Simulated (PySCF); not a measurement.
**TMS-CBrF2: NMR shifts at several levels of theory**

How much do the NMR shifts of TMS-CBrF2 (`C[Si](C)(C)C(F)(F)Br`) depend on the level of theory, and what does each level cost?

Computed with PySCF 2.14.0, with density-fitted response routines of our own, on a single molecule in the gas phase. Atoms are numbered from 0 throughout.

**Measured values to compare with.**

From G. Saielli, R. Bini, A. Bagno, Computational 19F NMR. 2. Organic compounds, RSC Adv. 2014, ESI (exp. from Berger-Braun-Kalinowski 1994 and Everett 1995): ¹⁹F shift of F5, F6 against CFCl3 (phase not stated) -58 ppm.

The runs below are set against these values where they give the same quantity.

### 1 The starting structure

17 atoms, charge 0, multiplicity 1; geometry from: GFN2-xTB.

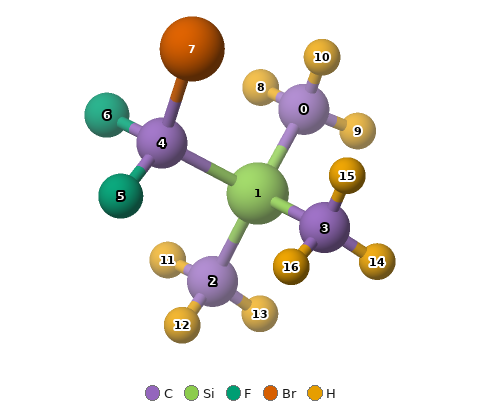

As it starts; carbon purple, silicon green, fluorine teal, bromine orange, hydrogen amber, atoms numbered.

### 2 Relaxing the molecule at PBE0-D3(BJ)/def2-SVP

The job: settings as JSON, then the geometry in Å.

```
{"job": {"xc": "PBE0", "basis": "def2-SVP", "d3": "d3bj", "grid": 1, "kind": "geom"}, "charge": 0, "multiplicity": 1}
C     -0.063741    -0.975308    -1.681450
Si    -0.022700    -0.177235     0.039897
C     -1.585337    -0.480638     1.075078
C      1.592519    -0.460366     0.994855
C     -0.061994     1.760337    -0.300755
F     -0.064687     2.481288     0.839222
F     -1.162025     2.146062    -0.978645
Br     1.503605     2.367694    -1.357014
H     -0.960929    -0.696239    -2.228459
H     -0.047426    -2.058026    -1.607183
H      0.792637    -0.674308    -2.279391
H     -2.482037    -0.170321     0.545340
H     -1.551654     0.067636     2.012791
H     -1.690147    -1.534065     1.313214
H      1.676084    -1.492319     1.320278
H      2.462013    -0.236752     0.382468
H      1.644851     0.168650     1.880025
```

Standard output:

```text
step   0  E = -3219.75497777  max force = 0.016097
step   1  E = -3219.75751384  max force = 0.006531
step   2  E = -3219.75794571  max force = 0.002069
step   3  E = -3219.75817856  max force = 0.001565
step   4  E = -3219.75821047  max force = 0.001112
step   5  E = -3219.75823053  max force = 0.000402
step   6  E = -3219.75824120  max force = 0.000805
step   7  E = -3219.75825436  max force = 0.001844
step   8  E = -3219.75826552  max force = 0.001844
step   9  E = -3219.75828537  max force = 0.000865
step  10  E = -3219.75829797  max force = 0.000212
optimisation converged
```

It took 3.8 min on 1 thread, shared host.

Along the way:

```csv
step,energy from step 0 (eV),largest force component (eV/Å)
0,0.0000,0.8277
1,-0.0690,0.3358
2,-0.0808,0.1064
3,-0.0871,0.0805
4,-0.0880,0.0572
5,-0.0885,0.0207
6,-0.0888,0.0414
7,-0.0892,0.0948
8,-0.0895,0.0948
9,-0.0900,0.0445
10,-0.0903,0.0109
```

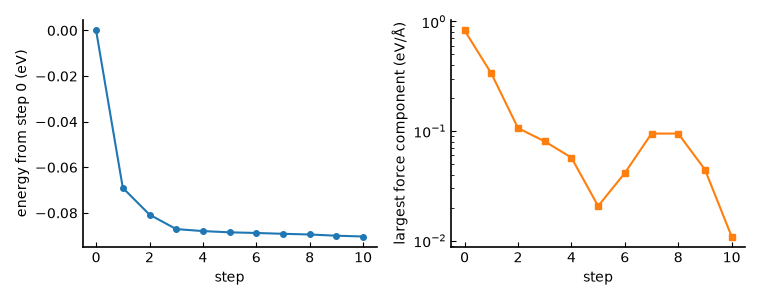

Energy and largest force along the relaxation.

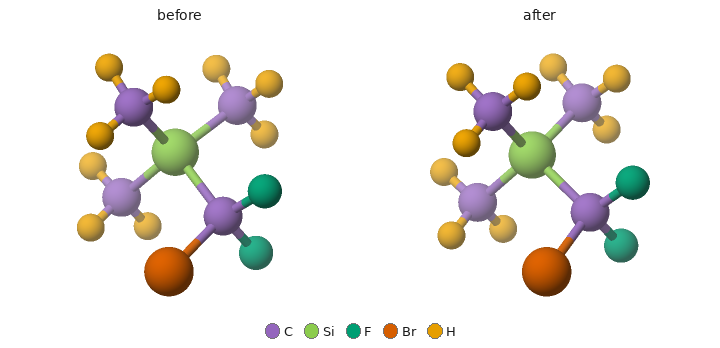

The geometry before (left) and after (right).

Distances of close pairs at the start and the end, largest changes first:

```csv
bond,before (Å),after (Å),change (Å)
Si1–C4,1.968,1.937,-0.031
Si1–C3,1.898,1.869,-0.029
C0–Si1,1.898,1.869,-0.029
Si1–C2,1.899,1.874,-0.025
C2–H13,1.085,1.102,+0.017
C3–H14,1.085,1.101,+0.016
C0–H9,1.085,1.102,+0.016
C2–H12,1.087,1.101,+0.014
```

The end geometry stands in the next job.

```csv
at the end point,value
point group (found at 0.08 Å tolerance),Cs
"rotational constants (GHz, main isotopes)","1.604, 0.805, 0.733"
dipole moment (D),2.80
```

### 3 Shielding tensors: PBE0/def2-TZVP

The job: settings as JSON, then the geometry in Å.

```
{"job": {"kind": "nmr", "xc": "PBE0", "basis": "def2-TZVP", "pop": true}, "charge": 0, "multiplicity": 1}
C      0.061086    -0.838086    -1.708514
Si     0.005413    -0.121704     0.017089
C     -1.480759    -0.732852     0.981195
C      1.597561    -0.354046     0.967480
C     -0.279681     1.785201    -0.169073
F     -0.371230     2.397944     1.023739
F     -1.414791     2.053132    -0.836662
Br     1.202463     2.638984    -1.158384
H     -0.877732    -0.633494    -2.245506
H      0.199447    -1.930077    -1.665923
H      0.890142    -0.408815    -2.290774
H     -2.414215    -0.542499     0.429983
H     -1.550768    -0.229411     1.957527
H     -1.405389    -1.817075     1.161181
H      1.794400    -1.425671     1.129064
H      2.451302     0.074255     0.421200
H      1.539873     0.135097     1.951873
```

Method: GIAO PBE0/def2-TZVP NMR shielding, non-relativistic, gas phase.

Standard output:

```text
coarse grid: 67312 points
cycle   1  E = -3220.4278455669  dE = -3.873e-01  |g| = 8.856e-01  |ddm| = 3.095e+00
cycle   2  E = -3220.2725776808  dE =  1.553e-01  |g| = 1.297e+00  |ddm| = 1.111e+00
cycle   3  E = -3220.5695230723  dE = -2.969e-01  |g| = 1.472e-01  |ddm| = 6.727e-01
cycle   4  E = -3220.5732572360  dE = -3.734e-03  |g| = 4.450e-02  |ddm| = 1.181e-01
cycle   5  E = -3220.5737107748  dE = -4.535e-04  |g| = 9.750e-03  |ddm| = 3.972e-02
cycle   6  E = -3220.5737340134  dE = -2.324e-05  |g| = 3.750e-03  |ddm| = 1.238e-02
cycle   7  E = -3220.5737369030  dE = -2.890e-06  |g| = 6.314e-04  |ddm| = 3.380e-03
final grid: 141392 points
cycle   8  E = -3220.5737467014  dE = -1.911e-07  |g| = 8.304e-04  |ddm| = 6.547e-03
cycle   9  E = -3220.5737465565  dE =  1.448e-07  |g| = 1.157e-03  |ddm| = 1.571e-03
cycle  10  E = -3220.5737468536  dE = -2.971e-07  |g| = 8.221e-05  |ddm| = 9.495e-04
cycle  11  E = -3220.5737468554  dE = -1.777e-09  |g| = 1.904e-05  |ddm| = 8.753e-05
cycle  12  E = -3220.5737468554  dE = -6.639e-11  |g| = 8.204e-06  |ddm| = 2.064e-05
converged SCF energy = -3220.5737468554

GIAO shielding tensors (ppm)
atom      isotropic    diamagn.    paramagn.     s11        s22        s33       span
  0 C      190.467     247.630     -57.163    186.146    190.015    195.241      9.095
  1 Si     322.896     878.466    -555.571    308.161    328.122    332.403     24.242
  2 C      191.508     247.424     -55.916    188.479    189.387    196.659      8.180
  3 C      190.474     247.611     -57.137    185.895    190.278    195.249      9.353
  4 C       36.313     243.865    -207.551     25.902     31.106     51.932     26.030
  5 F      242.106     469.189    -227.083    147.134    263.596    315.588    168.455
  6 F      242.034     469.210    -227.176    147.164    263.128    315.810    168.645
  7 Br    1920.657    3124.247   -1203.591   1224.873   1618.396   2918.701   1693.829
  8 H       31.196      30.172       1.024     27.342     28.881     37.364     10.022
  9 H       31.474      30.300       1.174     27.453     28.514     38.456     11.003
 10 H       30.925      30.112       0.812     26.049     30.427     36.299     10.250
 11 H       31.234      30.177       1.058     26.946     29.262     37.495     10.549
 12 H       31.219      30.171       1.048     26.897     29.317     37.443     10.546
 13 H       31.473      30.211       1.262     27.469     28.712     38.239     10.771
 14 H       31.481      30.302       1.179     27.449     28.517     38.477     11.027
 15 H       30.922      30.114       0.808     26.053     30.424     36.289     10.236
 16 H       31.192      30.157       1.034     27.348     28.880     37.348     10.000
```

It took 91 s on 1 thread, shared host.

The references, computed at this level on geometries of the same kind, shield at (ppm): ¹H TMS 31.48, ¹³C TMS 186.7, ²⁹Si TMS 331.6, ¹⁹F CFCl3 178.9, ⁷⁹Br HBr 2606. Their shielding less the atom's gives the shift. The references are single molecules in the gas phase, so shifts against H2O, NH3, PH3, H3PO4 or CFCl3 are not on the usual liquid scales and can be off by tens of ppm. Atoms listed in one row are averaged.

```csv
atoms,environment,σ (ppm),δ (ppm),measured
C4,fully substituted sp3 carbon bonded to Br and 2 F and Si,36.3,150.3,–
"C0, C2, C3",methyl carbon bonded to Si,190.8,-4.2,–
"H8, H9, H10, H11, H12 and 4 more",hydrogen on a methyl carbon bonded to Si,31.24,0.25,–
Si1,silicon bonded to 4 C,322.9,8.7,–
"F5, F6",fluorine of a CF2 group,242.1,-63.2,-58.0
Br7,bromine bonded to C,1921,685,–
```

Measured values: G. Saielli, R. Bini, A. Bagno, Computational 19F NMR. 2. Organic compounds, RSC Adv. 2014, ESI (exp. from Berger-Braun-Kalinowski 1994 and Everett 1995), against CFCl3.

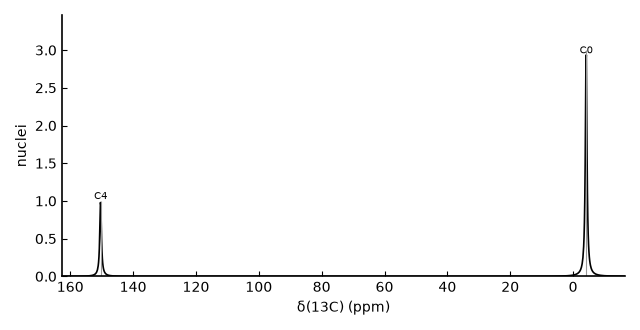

¹³C lines at the computed shifts, without couplings. Lines are broadened to a width of 0.62 ppm (Lorentzian).

Charges from the same density, by scheme (e):

```csv
atoms,Mulliken,IAO,Hirshfeld,ESP fit
"C0, C2, C3",-0.48,-0.74,-0.22,-0.71
Si1,0.23,1.11,0.37,0.92
C4,0.34,0.28,0.10,-0.10
"F5, F6",-0.15,-0.27,-0.09,-0.07
Br7,-0.15,-0.08,-0.06,-0.07
```

Mulliken charges:

C0 -0.48; Si1 0.23; C2 -0.49; C3 -0.48; C4 0.34; F5 -0.15; F6 -0.15; Br7 -0.15; H8 0.15; H9 0.14; H10 0.16; H11 0.15; H12 0.15; H13 0.14; H14 0.14; H15 0.16; H16 0.15

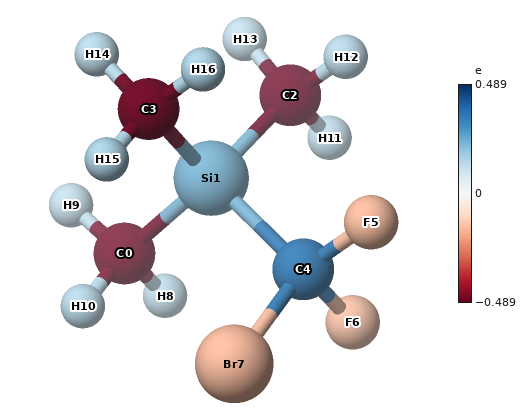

Mulliken charges, as colours on the atoms.

Mayer bond orders: C0–Si1 1.02, Si1–C2 1.03, Si1–C3 1.02, Si1–C4 0.90, C4–F5 1.08, C4–F6 1.08, C4–Br7 1.00.

### 4 Nuclear shieldings: PBE0/cc-pVDZ

Same as in step 3 but for these lines:

```diff
@@ -1,2 +1,2 @@
-{"job": {"kind": "nmr", "xc": "PBE0", "basis": "def2-TZVP", "pop": true}, "charge": 0, "multiplicity": 1}
+{"job": {"kind": "nmr", "xc": "PBE0", "basis": "cc-pVDZ", "pop": true}, "charge": 0, "multiplicity": 1}
 C      0.061086    -0.838086    -1.708514
```

Method: GIAO PBE0/cc-pVDZ NMR shielding, non-relativistic, gas phase.

Standard output:

```text
coarse grid: 67312 points
cycle   1  E = -3220.2467537207  dE = -3.033e-01  |g| = 8.450e-01  |ddm| = 7.038e+00
cycle   2  E = -3220.0791466496  dE =  1.676e-01  |g| = 1.275e+00  |ddm| = 2.926e+00
cycle   3  E = -3220.3925147706  dE = -3.134e-01  |g| = 1.146e-01  |ddm| = 1.746e+00
cycle   4  E = -3220.3955808199  dE = -3.066e-03  |g| = 3.598e-02  |ddm| = 2.462e-01
cycle   5  E = -3220.3959114932  dE = -3.307e-04  |g| = 6.848e-03  |ddm| = 7.100e-02
cycle   6  E = -3220.3959239362  dE = -1.244e-05  |g| = 1.945e-03  |ddm| = 1.953e-02
cycle   7  E = -3220.3959247873  dE = -8.512e-07  |g| = 6.525e-04  |ddm| = 4.392e-03
final grid: 141392 points
cycle   8  E = -3220.3959069087  dE = -4.174e-08  |g| = 8.780e-04  |ddm| = 5.652e-03
cycle   9  E = -3220.3959067180  dE =  1.907e-07  |g| = 1.216e-03  |ddm| = 3.397e-03
cycle  10  E = -3220.3959071023  dE = -3.842e-07  |g| = 8.483e-05  |ddm| = 2.056e-03
cycle  11  E = -3220.3959071038  dE = -1.593e-09  |g| = 1.589e-05  |ddm| = 1.579e-04
cycle  12  E = -3220.3959071039  dE = -6.003e-11  |g| = 4.566e-06  |ddm| = 3.198e-05
converged SCF energy = -3220.3959071039

GIAO shielding tensors (ppm)
atom      isotropic    diamagn.    paramagn.     s11        s22        s33       span
  0 C      200.395     246.324     -45.929    196.570    200.434    204.181      7.612
  1 Si     408.575     888.045    -479.470    399.987    412.328    413.412     13.425
  2 C      201.023     246.145     -45.122    198.709    199.081    205.280      6.571
  3 C      200.420     246.317     -45.897    196.300    200.700    204.260      7.960
  4 C       48.863     252.282    -203.419     38.752     41.711     66.128     27.376
  5 F      257.798     472.931    -215.132    172.921    272.545    327.929    155.007
  6 F      257.733     472.949    -215.216    173.005    271.977    328.217    155.212
  7 Br    1993.906    3121.552   -1127.645   1332.767   1710.444   2938.507   1605.740
  8 H       31.072      29.969       1.102     26.958     28.595     37.662     10.705
  9 H       31.343      29.839       1.504     27.127     28.241     38.660     11.534
 10 H       30.794      29.702       1.092     25.850     30.140     36.393     10.543
 11 H       31.084      30.095       0.989     26.634     28.946     37.672     11.038
 12 H       31.070      30.101       0.969     26.582     29.007     37.621     11.038
 13 H       31.337      29.800       1.537     27.160     28.379     38.472     11.312
 14 H       31.351      29.846       1.506     27.129     28.243     38.683     11.554
 15 H       30.792      29.697       1.095     25.853     30.137     36.387     10.534
 16 H       31.069      29.957       1.112     26.965     28.596     37.644     10.679
```

Run time: 36 s. Hardware: 1 thread, shared host.

This run: δ C4 147.9, C0 -3.9, Si1 10.0, F5 -56.8, H8 0.19 ppm (means over like atoms).

### 5 Nuclear shieldings: PBE0/aug-cc-pVDZ

Same as in step 4 but for these lines:

```diff
@@ -1,2 +1,2 @@
-{"job": {"kind": "nmr", "xc": "PBE0", "basis": "cc-pVDZ", "pop": true}, "charge": 0, "multiplicity": 1}
+{"job": {"kind": "nmr", "xc": "PBE0", "basis": "aug-cc-pVDZ", "pop": true}, "charge": 0, "multiplicity": 1}
 C      0.061086    -0.838086    -1.708514
```

With the program's defaults for keys left out, this is: GIAO PBE0/aug-cc-pVDZ NMR shielding, non-relativistic, gas phase.

Standard output:

```text
coarse grid: 67312 points
cycle   1  E = -3220.2939322000  dE = -3.207e-01  |g| = 7.973e-01  |ddm| = 8.822e+00
cycle   2  E = -3220.1468893384  dE =  1.470e-01  |g| = 1.197e+00  |ddm| = 3.154e+00
cycle   3  E = -3220.4268387516  dE = -2.799e-01  |g| = 1.154e-01  |ddm| = 1.823e+00
cycle   4  E = -3220.4299252563  dE = -3.087e-03  |g| = 3.623e-02  |ddm| = 2.822e-01
cycle   5  E = -3220.4302582345  dE = -3.330e-04  |g| = 7.052e-03  |ddm| = 7.782e-02
cycle   6  E = -3220.4302711644  dE = -1.293e-05  |g| = 2.205e-03  |ddm| = 2.100e-02
cycle   7  E = -3220.4302722273  dE = -1.063e-06  |g| = 7.118e-04  |ddm| = 5.271e-03
final grid: 141392 points
cycle   8  E = -3220.4302514362  dE = -1.905e-07  |g| = 1.018e-03  |ddm| = 2.560e-02
cycle   9  E = -3220.4302511412  dE =  2.950e-07  |g| = 1.476e-03  |ddm| = 4.673e-03
cycle  10  E = -3220.4302516980  dE = -5.568e-07  |g| = 8.925e-05  |ddm| = 2.690e-03
cycle  11  E = -3220.4302517000  dE = -1.983e-09  |g| = 2.070e-05  |ddm| = 2.145e-04
cycle  12  E = -3220.4302517001  dE = -7.185e-11  |g| = 9.590e-06  |ddm| = 5.867e-05
converged SCF energy = -3220.4302517001

GIAO shielding tensors (ppm)
atom      isotropic    diamagn.    paramagn.     s11        s22        s33       span
  0 C      198.955     179.592      19.363    194.633    198.873    203.359      8.726
  1 Si     406.294     864.558    -458.264    399.311    409.681    409.891     10.580
  2 C      199.891     175.620      24.271    196.879    197.937    204.856      7.977
  3 C      198.952     179.799      19.153    194.415    199.068    203.373      8.958
  4 C       50.675     237.908    -187.234     40.098     45.391     66.535     26.437
  5 F      253.903     479.192    -225.288    163.824    276.806    321.080    157.256
  6 F      253.894     479.351    -225.457    163.936    276.536    321.211    157.275
  7 Br    1960.783    3113.126   -1152.343   1273.094   1670.978   2938.277   1665.183
  8 H       31.067      24.138       6.929     27.088     28.649     37.465     10.377
  9 H       31.353      25.086       6.267     27.150     28.329     38.579     11.429
 10 H       30.800      23.962       6.838     25.809     30.210     36.380     10.572
 11 H       31.107      24.383       6.724     26.694     29.026     37.600     10.906
 12 H       31.090      24.327       6.763     26.641     29.080     37.550     10.909
 13 H       31.366      24.355       7.011     27.180     28.539     38.380     11.201
 14 H       31.361      25.000       6.362     27.148     28.334     38.602     11.454
 15 H       30.797      24.044       6.753     25.811     30.208     36.372     10.561
 16 H       31.063      24.299       6.764     27.093     28.650     37.445     10.352
```

Run time: 78 s. Hardware: 1 thread, shared host.

In short: δ C4 144.4, C0 -4.1, Si1 10.4, F5 -59.8, H8 0.28 ppm (means over like atoms).

### 6 NMR shieldings: PBE0/pcSseg-0

Same as in step 5 but for these lines:

```diff
@@ -1,2 +1,2 @@
-{"job": {"kind": "nmr", "xc": "PBE0", "basis": "aug-cc-pVDZ", "pop": true}, "charge": 0, "multiplicity": 1}
+{"job": {"kind": "nmr", "xc": "PBE0", "basis": "pcSseg-0", "pop": true}, "charge": 0, "multiplicity": 1}
 C      0.061086    -0.838086    -1.708514
```

Method: GIAO PBE0/pcSseg-0 NMR shielding, non-relativistic, gas phase.

Standard output:

```text
coarse grid: 67312 points
cycle   1  E = -3216.2403878713  dE = -1.075e+00  |g| = 7.895e-01  |ddm| = 4.252e+00
cycle   2  E = -3216.0796041623  dE =  1.608e-01  |g| = 1.217e+00  |ddm| = 1.936e+00
cycle   3  E = -3216.3822099458  dE = -3.026e-01  |g| = 7.876e-02  |ddm| = 1.122e+00
cycle   4  E = -3216.3833154026  dE = -1.105e-03  |g| = 4.110e-02  |ddm| = 1.220e-01
cycle   5  E = -3216.3837449884  dE = -4.296e-04  |g| = 2.949e-03  |ddm| = 4.836e-02
cycle   6  E = -3216.3837475185  dE = -2.530e-06  |g| = 1.229e-03  |ddm| = 8.367e-03
final grid: 141392 points
cycle   7  E = -3216.3837500425  dE = -6.291e-08  |g| = 1.351e-03  |ddm| = 5.661e-03
cycle   8  E = -3216.3837498247  dE =  2.179e-07  |g| = 1.672e-03  |ddm| = 4.795e-03
cycle   9  E = -3216.3837505236  dE = -6.989e-07  |g| = 1.317e-04  |ddm| = 2.589e-03
cycle  10  E = -3216.3837505280  dE = -4.366e-09  |g| = 1.205e-05  |ddm| = 2.191e-04
cycle  11  E = -3216.3837505280  dE = -3.593e-11  |g| = 5.377e-06  |ddm| = 1.985e-05
converged SCF energy = -3216.3837505280

GIAO shielding tensors (ppm)
atom      isotropic    diamagn.    paramagn.     s11        s22        s33       span
  0 C      197.471     259.601     -62.130    192.969    197.391    202.054      9.085
  1 Si     328.222     876.475    -548.253    323.103    327.779    333.784     10.681
  2 C      198.085     259.046     -60.962    195.244    196.051    202.959      7.714
  3 C      197.491     259.614     -62.123    192.686    197.675    202.113      9.427
  4 C       33.645     263.312    -229.667     18.236     34.402     48.297     30.061
  5 F      250.917     475.229    -224.313    164.033    232.759    355.958    191.926
  6 F      250.542     475.285    -224.743    163.966    231.795    355.865    191.898
  7 Br    1871.433    3115.907   -1244.473   1099.151   1599.430   2915.720   1816.569
  8 H       32.509      30.665       1.843     27.882     30.219     39.425     11.542
  9 H       32.839      30.720       2.119     28.173     29.662     40.683     12.510
 10 H       32.283      30.191       2.092     26.992     31.626     38.231     11.239
 11 H       32.539      30.829       1.710     27.651     30.448     39.517     11.867
 12 H       32.523      30.828       1.695     27.590     30.500     39.480     11.890
 13 H       32.845      30.792       2.053     28.163     29.829     40.543     12.379
 14 H       32.849      30.726       2.122     28.180     29.663     40.704     12.524
 15 H       32.277      30.182       2.095     26.988     31.625     38.220     11.232
 16 H       32.505      30.653       1.853     27.890     30.215     39.411     11.520
```

Wall time 16 s (1 thread, shared host).

This run: δ C4 159.9, C0 -4.2, Si1 20.3, F5 -72.4, H8 0.26 ppm (means over like atoms).

### 7 Side by side: NMR shifts

Shifts (ppm), means over like atoms, with basis size and wall time (the measured row can stand on another reference than the computed rows):

```csv
run,C4,C0,H8,Si1,F5,Br7,functions,time
PBE0/def2-TZVP,150.3,-4.2,0.25,8.7,-63.2,685,325,91 s
PBE0/cc-pVDZ,147.9,-3.9,0.19,10.0,-56.8,633,174,36 s
PBE0/aug-cc-pVDZ,144.4,-4.1,0.28,10.4,-59.8,683,282,78 s
PBE0/pcSseg-0,159.9,-4.2,0.26,20.3,-72.4,687,110,16 s
measured,–,–,–,–,-58.0,–,–,–
```

Measured: G. Saielli, R. Bini, A. Bagno, Computational 19F NMR. 2. Organic compounds, RSC Adv. 2014, ESI (exp. from Berger-Braun-Kalinowski 1994 and Everett 1995).

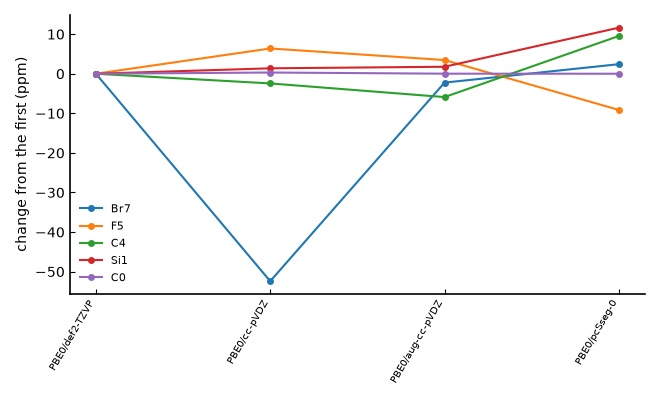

How five of the tabulated atoms move from run to run.

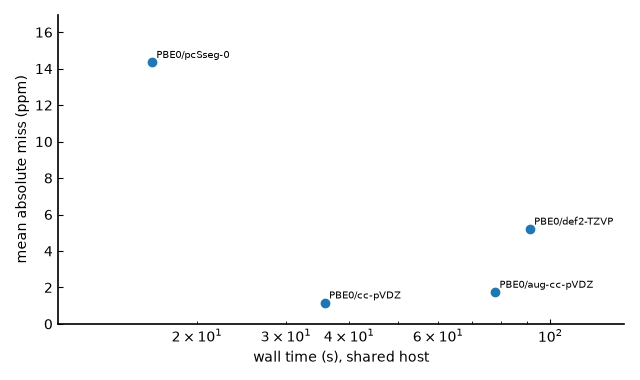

Cost against miss for the one measured ¹⁹F shift.

### 8 What came out

| quantity | value |
| --- | --- |
| point group | Cs |
| rotational constants (main isotopes) | 1.60, 0.80, 0.73 GHz |
| ¹³C shifts against TMS (PBE0/def2-TZVP, means over atoms taken as alike) | 150.3, -4.2 ppm |
| ¹H shifts against TMS (PBE0/def2-TZVP, means over atoms taken as alike) | 0.25 ppm |
| ²⁹Si shifts against TMS (PBE0/def2-TZVP) | 8.7 ppm |
| ¹⁹F shifts against CFCl3 (PBE0/def2-TZVP, means over atoms taken as alike) | -63.2 ppm |
| ⁷⁹Br shifts against HBr (PBE0/def2-TZVP) | 685 ppm |
| measured, and computed on the same scale | F5 δ -58.0, -63.2 ppm |
| range of the shift of Br7 | 633 to 687 ppm |

**Reading.** Single values in the summary come from the first run of each kind that ended normally (PBE0/def2-TZVP), which need not be the best level. The optimisation took 10 steps and gained 0.090 eV; among the close pairs (by a distance rule), Si1–C4 changed most, from 1.968 to 1.937 Å. No frequency check was run at this level, so the end point may be a saddle. C4 stands next to heavy halogen, whose spin-orbit shielding this run leaves out, so the computed shift lies too far downfield, most of all for carbon beside Br or I. At PBE0/def2-TZVP: The widest tensor belongs to Br7: span 1694 ppm, with a paramagnetic part of -1204 ppm. The one measured ¹⁹F shift is missed by -5.2 ppm (computed less measured, unscaled). Vibration, temperature and solvent are missing from the calculation, and it holds one conformer, so part of the miss against the measured shifts is not the functional's. Beside Br or I the missing spin-orbit coupling can be the larger part. In ppm, Br7 moves most: its shift spreads over 55 ppm, from 633 (PBE0/cc-pVDZ) to 687 (PBE0/pcSseg-0). For the one measured ¹⁹F shift, PBE0/cc-pVDZ misses least (1.2 ppm, 36 s) and PBE0/pcSseg-0 most (14.4 ppm, 16 s). Spin-orbit coupling is left out, which matters for shieldings and couplings at and beside the heavy atoms. One molecule ranks no method: errors cancel, and vibration and temperature are missing from all runs.
